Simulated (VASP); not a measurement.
# The (0 1 0) face of SnS in VASP

Aim: model the (0 1 0) face of SnS by a slab and find how far its highest filled level lies below the vacuum. The start is a cell from a database of measured crystal structures.

Program: VASP 6.6.1. Level of theory: PBEsol; plane waves and PAW (Sn_d, S), in the first sound run; inputs show where later runs differ. Results are calculated unless marked as measured.

The database entry behind the starting cell lists a temperature of 905 K, so it need not match the best structure at ambient conditions.

### Step 1. Set-up

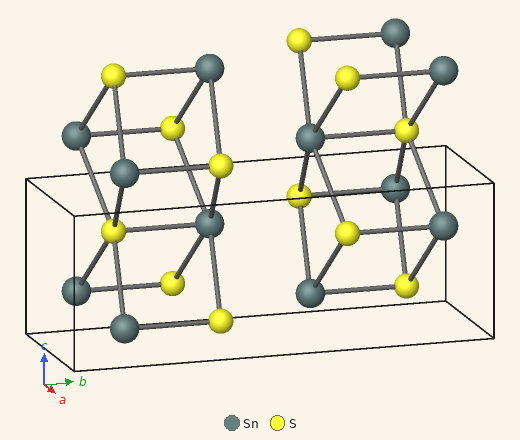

The starting structure, seen slightly off an axis (tin teal, sulfur yellow). 1×1×2 cells are drawn. This picture shows the conventional cell, with its axes. Some periodic images of atoms are drawn too.

### Step 2. The bulk reference

The surface energy counts from the bulk crystal, run with the slab's cutoff and functional on a dense mesh.

INCAR reads:

```
SYSTEM = SnS
PREC = Normal
ENCUT = 300
EDIFF = 1E-05
NELM = 120
ISMEAR = 0
SIGMA = 0.05
LREAL = .FALSE.
ALGO = Fast
GGA = PS
NBANDS = 26
LORBIT = 11
LWAVE = .FALSE.
LCHARG = .FALSE.
KPAR = 2
```

POSCAR reads:

```
SnS
1.0
    2.0740000000     -5.7400000000      0.0000000000
    2.0740000000      5.7400000000      0.0000000000
    0.0000000000      0.0000000000      4.1770000000
Sn S
2 2
Direct
    0.1200000000      0.8800000000      0.7500000000
    0.8800000000      0.1200000000      0.2500000000
    0.3490000000      0.6510000000      0.7500000000
    0.6510000000      0.3490000000      0.2500000000
```

KPOINTS reads:

```
Automatic mesh
0
Gamma
11 11 10
0 0 0
```

Potentials, in the order of the species: Sn_d and S (PBE family, release 64).

Started as:

```bash
> mpirun -np 2 vasp_std
```

Output:

```text
[banner, memory and clock lines left out]
running    2 mpi-ranks, on    1 nodes
 distrk:  each k-point on    1 cores,    2 groups
 distr:  one band on    1 cores,    1 groups

 POSCAR found type information on POSCAR SnS
 POSCAR found :  2 types and       4 ions
|                                                                             |
|               ----> ADVICE to this user running VASP <----                  |
|                                                                             |
|     You enforced a specific xc type in the INCAR file but a different       |
|     [... a line on the potential file left out ...]
|     I HOPE YOU KNOW WHAT YOU ARE DOING!                                     |
|                                                                             |

 LDA part: xc-table for (Slater+PW92), standard interpolation
 POSCAR, INCAR and KPOINTS ok, starting setup
 FFT: planning ... GRIDC
 FFT: planning ... GRID_SOFT
 FFT: planning ... GRID
 WAVECAR not read
 entering main loop
       N       E                     dE             d eps       ncg     rms          rms(c)
DAV:   1     0.294580922452E+03    0.29458E+03   -0.14880E+04 11352   0.145E+03
DAV:   2     0.172996617570E+02   -0.27728E+03   -0.27183E+03 12040   0.377E+02
DAV:   3    -0.183182963192E+02   -0.35618E+02   -0.34871E+02 13904   0.137E+02
DAV:   4    -0.196411908502E+02   -0.13229E+01   -0.13184E+01 13012   0.284E+01
DAV:   5    -0.196783366652E+02   -0.37146E-01   -0.37126E-01 15440   0.468E+00    0.684E+00
RMM:   6    -0.190369240806E+02    0.64141E+00   -0.10660E+00 13844   0.522E+00    0.444E+00
RMM:   7    -0.190318758803E+02    0.50482E-02   -0.32764E-01 13812   0.227E+00    0.224E+00
RMM:   8    -0.190267985260E+02    0.50774E-02   -0.51107E-02 14164   0.191E+00    0.294E-01
RMM:   9    -0.190258007724E+02    0.99775E-03   -0.20498E-02 16229   0.869E-01    0.176E-01
RMM:  10    -0.190261323443E+02   -0.33157E-03   -0.40896E-03 18484   0.408E-01    0.180E-01
RMM:  11    -0.190261320020E+02    0.34231E-06   -0.29320E-04 15474   0.104E-01    0.981E-02
RMM:  12    -0.190261027439E+02    0.29258E-04   -0.26825E-04 14203   0.106E-01    0.200E-02
RMM:  13    -0.190261068047E+02   -0.40608E-05   -0.41114E-05 13076   0.499E-02
   1 F= -.19026107E+02 E0= -.19026107E+02  d E =-.637683E-15
```

Run time: 50 s. Hardware: 2 MPI ranks of AMD EPYC 9R14 (Zen 4), shared host; peak memory 0.53 GiB.

The logs omit lines about the potential files and the build; timing stands in the text.

Parts of OUTCAR (step 2):

```text
ion  position               nearest neighbor table
   1  0.120  0.880  0.750-   3 2.63   4 2.96   4 2.96   4 2.96   4 2.96   2 3.46   2 3.46
   2  0.880  0.120  0.250-   4 2.63   3 2.96   3 2.96   3 2.96   3 2.96   1 3.46   1 3.46
   3  0.349  0.651  0.750-   1 2.63   2 2.96   2 2.96   2 2.96   2 2.96
   4  0.651  0.349  0.250-   2 2.63   1 2.96   1 2.96   1 2.96   1 2.96

  LATTYP: Found a base centered orthorhombic cell.
 ALAT       =     4.1480000000
 B/A-ratio  =     2.7675988428
 C/A-ratio  =     1.0069913211

 Subroutine GETGRP returns: Found  8 space group operations
 (whereof  4 operations were pure point group operations)

The static configuration has the point symmetry C_2h.
 The point group associated with its full space group is D_2h.

 Found    216 irreducible k-points:

   k-points           NKPTS =    216   k-points in BZ     NKDIM =    216   number of bands    NBANDS=     26

   dimension x,y,z NGX =    28 NGY =   28 NGZ =   18
   dimension x,y,z NGXF=    56 NGYF=   56 NGZF=   36

   ENCUT  =  300.0 eV  22.05 Ry    4.70 a.u.   8.62  8.62  5.90*2*pi/ulx,y,z

   NELECT =      40.0000    total number of electrons

 k-points in reciprocal lattice and weights: Automatic mesh
   0.00000000  0.00000000  0.00000000       0.001
   0.09090909 -0.00000000  0.00000000       0.003
   0.18181818  0.00000000  0.00000000       0.003
   0.27272727 -0.00000000  0.00000000       0.003
   0.36363636 -0.00000000  0.00000000       0.003
   0.45454545  0.00000000  0.00000000       0.003
   0.09090909  0.09090909  0.00000000       0.002
   0.18181818  0.09090909  0.00000000       0.003
   0.27272727  0.09090909  0.00000000       0.003
[...]
0.45454545  0.45454545  0.50000000       0.002
  -0.45454545  0.45454545  0.50000000       0.002

 average (electrostatic) potential at core
       1-100.8715       2-100.8715       3 -85.4676       4 -85.4676

 E-fermi :   5.9272

 k-point     1 :       0.0000    0.0000    0.0000
  band No.  band energies     occupation
    ...
     16       2.2308      2.00000
     17       2.6679      2.00000
     18       3.5165      2.00000
     19       4.0014      2.00000
     20       5.1617      2.00000
     21       9.4530      0.00000
     22       9.5657      0.00000
     23       9.7294      0.00000
     24      10.0656      0.00000
     25      10.7950      0.00000
    ...

 k-point     2 :       0.0909   -0.0000    0.0000
  band No.  band energies     occupation
    ...
     16       2.2996      2.00000
     17       2.7711      2.00000
     18       3.8005      2.00000
     19       4.0275      2.00000
     20       5.1505      2.00000
     21       8.7527      0.00000
     22       9.6190      0.00000
     23       9.8030      0.00000
     24      10.2926      0.00000
     25      10.5018      0.00000
    ...

 k-point     3 :       0.1818    0.0000    0.0000
  band No.  band energies     occupation
    ...
     16       2.5016      2.00000
     17       3.0428      2.00000
     18       4.0949      2.00000
     19       4.3719      2.00000
     20       5.1145      2.00000
     21       7.8797      0.00000
     22       9.0849      0.00000
     23       9.6754      0.00000
     24       9.9479      0.00000
     25      10.2640      0.00000
    ...

  Total       -3.2006812     -2.3261350     -3.2197485      0.0000000      0.0000000      0.0000000
  in kB      -51.5629652    -37.4740286    -51.8701400      0.0000000      0.0000000      0.0000000
  external PRESSURE =     -46.9690446 kB  Pullay stress =       0.0000000 kB

  energy-cutoff  :      300.00
  volume of cell :       99.45
      direct lattice vectors                 reciprocal lattice vectors
     2.074000000 -5.740000000  0.000000000     0.241080039 -0.087108014  0.000000000
     2.074000000  5.740000000  0.000000000     0.241080039  0.087108014  0.000000000
     0.000000000  0.000000000  4.177000000     0.000000000  0.000000000  0.239406272

 POSITION                                       TOTAL-FORCE (eV/Angst)
 -----------------------------------------------------------------------------------
      2.07400      4.36240      3.13275         0.000000     -0.485993      0.000000
      2.07400     -4.36240      1.04425         0.000000      0.485993     -0.000000
      2.07400      1.73348      3.13275         0.000000      0.082610      0.000000
      2.07400     -1.73348      1.04425         0.000000     -0.082610      0.000000
 -----------------------------------------------------------------------------------
    total drift:                                0.000000      0.000000      0.000000

  FREE ENERGIE OF THE ION-ELECTRON SYSTEM (eV)
  ---------------------------------------------------
  free  energy   TOTEN  =       -19.0261068047 eV

  energy  without entropy=      -19.0261068047  energy(sigma->0) =      -19.02610680

 total charge
# of ion       s       p       d       tot
------------------------------------------
    1        1.354   0.675   9.992  12.020
    2        1.354   0.675   9.992  12.020
    3        1.349   2.297   0.000   3.646
    4        1.349   2.297   0.000   3.646
--------------------------------------------------
tot          5.405   5.943  19.984  31.331

[... 3 further parts left out ...]
```

The gap is read on the k-mesh alone, so it is an upper bound where the band edges lie off the mesh. The PAW data sets were made with PBE, which is usual practice but a small mismatch for other functionals.

This step gave:

```
electronic cycles              : 13
electrons                      : 40
free energy (TOTEN)            : -19.03 eV
Fermi energy                   : 5.927 eV
metallic                       : no
gap on the k-mesh              : 0.6746 eV
least direct gap on the k-mesh : 0.6809 eV
```

Force by atom:

```tsv
atom	x (eV/Å)	y (eV/Å)	z (eV/Å)	size
Sn1	0.000	-0.486	0.000	0.486
Sn2	0.000	0.486	0.000	0.486
S3	0.000	0.083	0.000	0.083
S4	0.000	-0.083	0.000	0.083
```

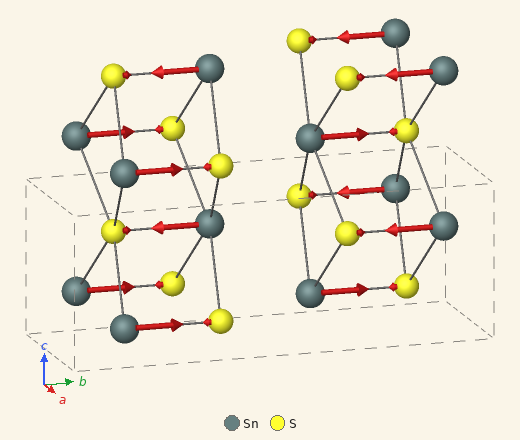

Force as arrows, the longest 0.486 eV/Å. 1×1×2 conventional cells are drawn. Some periodic images of atoms are drawn too.

Energy at zero smearing: -19.02611 eV.

(Part 1 of 5 ends here.)

[Lines on the potential files, build, host, timing and source positions are cut from VASP's logs without a mark.]

[Logs are printed without paths, hosts, clocks, repeated set-up lines and the standing remarks that a program may print on its own settings, such as how far it seeks lower states.]

[Hosts, paths, dates, database ids (printed as entryN), source tags and the programs' standing remarks are cut or masked in the printed files.]

[Runs that stopped without an error message from VASP are left out.]

[In band tables of VASP the shares of atoms and orbitals are scaled to a sum of 1 inside the atoms' spheres.]
